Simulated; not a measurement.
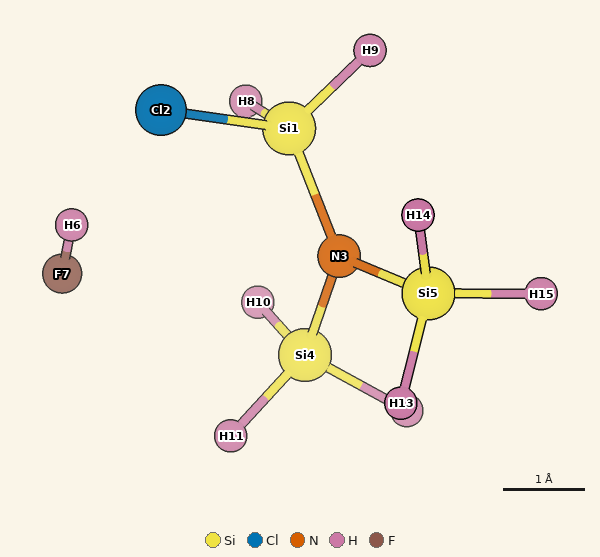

*The input geometry (ball-and-stick view, seen at a tilt; atoms are numbered from 1 in the order of the input).*

Bond lengths as drawn: Cl–Si 2.09 Å, F–H 0.93 Å, H–Si 1.48 to 1.49 Å and N–Si 1.70 to 1.75 Å.

# Single-point calculation, with input and output: Si3NH9ClF

System: Si3NH9ClF.
Method: RKS PBE0-D4/def2-TZVPP.

The geometry is the reactant side of a reaction. The reaction was set up to form Si1–F7 and Cl2–H6 and to break Si1–Cl2 and H6–F7 (atoms counted from 1 in the order of the input); sticks are drawn by distance alone. The geometry comes from this level: PBE0-D4/def2-TZVP.

**The program's output**
```
Functional definition: PBE0
  name "PBE0"
  cite "Adamo & Barone, J. Chem. Phys. 110, 6158 (1999) doi:10.1063/1.478522"
  cite "Perdew, Burke & Ernzerhof, Phys. Rev. Lett. 77, 3865 (1996) doi:10.1103/PhysRevLett.77.3865"
  parent pbe
  parameter a = 0.25
  parameter kappa = 0.804
  parameter beta = 0.06672455060314922
  exchange = (1 - a)*pbe_x(kappa = kappa, mu = beta*pi^2/3) + a*exact_x
  correlation = pbe_c(beta = beta)
2040 factors; their error is unknown
mean field evaluation 1: about -40489.1864 eV, gradient 6.6e1 eV
mean field evaluation 2: about -40473.4573 eV, gradient 1.0e2 eV
mean field evaluation 4: about -40496.7088 eV, gradient 6.4e0 eV
mean field evaluation 8: about -40496.7753 eV, gradient 5.7e-2 eV
mean field evaluation 16: about -40496.8707 eV, gradient 3.1e-5 eV
mean field -40496.87068802 eV, -1488.2325480199 hartree, gradient 3.1e-5 eV, S^2 0.000000; 0 other end points of the search recorded, 0 dependent functions left out
reference -40496.87072756 eV, -1488.2325494730 hartree; 42, 42 occupied and 314, 314 virtual orbitals, 2040 factors
Total energy: -40497.27239388 eV, -1488.2473104379 hartree
```

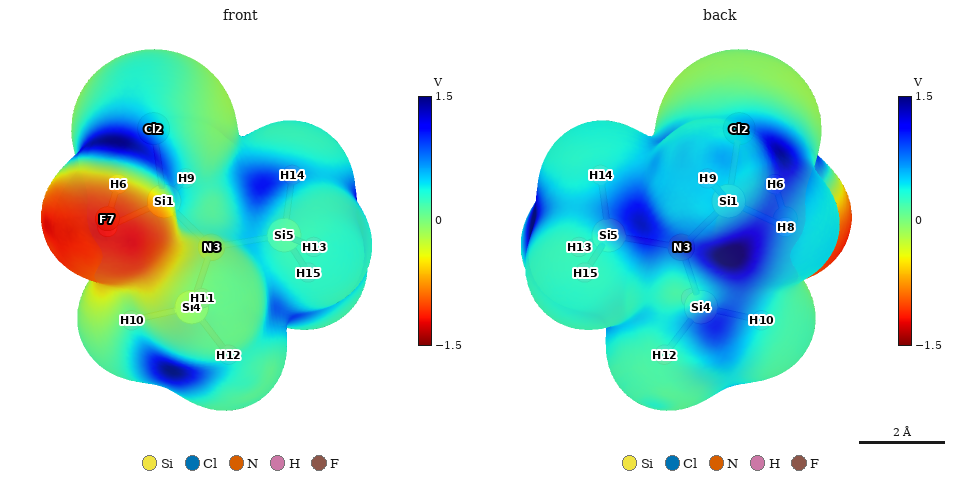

*The molecular electrostatic potential painted on the density surface at 0.002 e/bohr³, seen at a tilt and from behind; red is negative and blue positive.*

A positive charge is drawn to the negative regions and a negative charge to the positive ones.

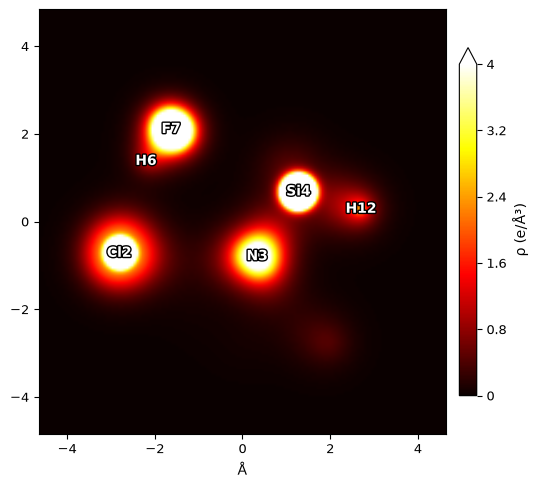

*Electron density on the plane of atoms N3, Si4 and H12.*

The section cuts through Cl, N, Si, H and F sites. Si–N (1.75 Å): ρ is about 1 e/Å³ halfway. Si–H (1.49 Å): ρ is about 0.82 e/Å³ halfway.

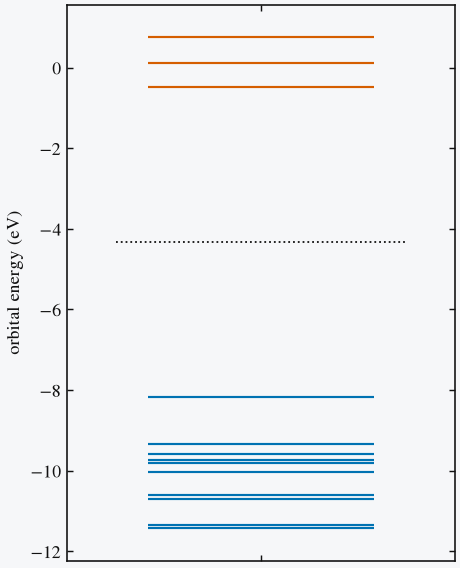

*Orbital energies near the frontier; the dotted line parts filled from empty levels, and levels within 0.02 eV of each other stand side by side.*

Highest filled −8.17 eV, lowest empty −0.49 eV, 7.68 eV apart.

This output came from the following input.

**Input file**
```yaml
crystal:
  periodic: [false, false, false]
  atoms:
    - {symbol: Si, position_ang: [0.521327, 1.495046, 0.266098]}
    - {symbol: Cl, position_ang: [2.582415, 1.139782, 0.317874]}
    - {symbol: N, position_ang: [-0.342196, 0.132385, -0.284925]}
    - {symbol: Si, position_ang: [-1.137850, -1.012570, 0.778623]}
    - {symbol: Si, position_ang: [-0.439780, -0.178381, -2.002446]}
    - {symbol: H, position_ang: [2.186936, -0.367211, 1.853490]}
    - {symbol: F, position_ang: [1.652695, -0.892486, 2.407938]}
    - {symbol: H, position_ang: [0.137746, 1.842080, 1.648050]}
    - {symbol: H, position_ang: [0.383910, 2.626156, -0.676091]}
    - {symbol: H, position_ang: [-1.309635, -0.391631, 2.111367]}
    - {symbol: H, position_ang: [-0.384992, -2.284880, 0.869779]}
    - {symbol: H, position_ang: [-2.468808, -1.303198, 0.177519]}
    - {symbol: H, position_ang: [-0.263620, -1.632972, -2.245177]}
    - {symbol: H, position_ang: [0.639176, 0.586654, -2.677161]}
    - {symbol: H, position_ang: [-1.757322, 0.241224, -2.544938]}
basis:
  gaussian: {orbitals: def2-TZVPP}
hamiltonian: {xc: pbe0, dispersion: d4}
output: {orbitals: {seedname: orbitals}}
```

Command:
```bash
dft run in.yaml --threads 4 --pin off --events-out ev --progress --plain --max-ram 66560MiB --backend cuda --devices 0, --max-vram 37GiB
```

**Summary**

```tsv
quantity	value
outcome	converged
total energy	−40497.2724 eV
mean-field energy	−40496.8707 eV
dispersion energy	−0.4017 eV
SCF solution under orbital rotations	stable
HOMO	−8.17 eV
LUMO	−0.49 eV
hardware	4 CPU threads and a GPU, shared host
wall time	8.5 s (CPU time 3.8 s; the host was busy)
peak memory	0.86 GiB
```

Hardware used: one NVIDIA H100 GPU, with 4 threads of AMD EPYC 7R13. The machine and GPU were shared, and the program was a development build.
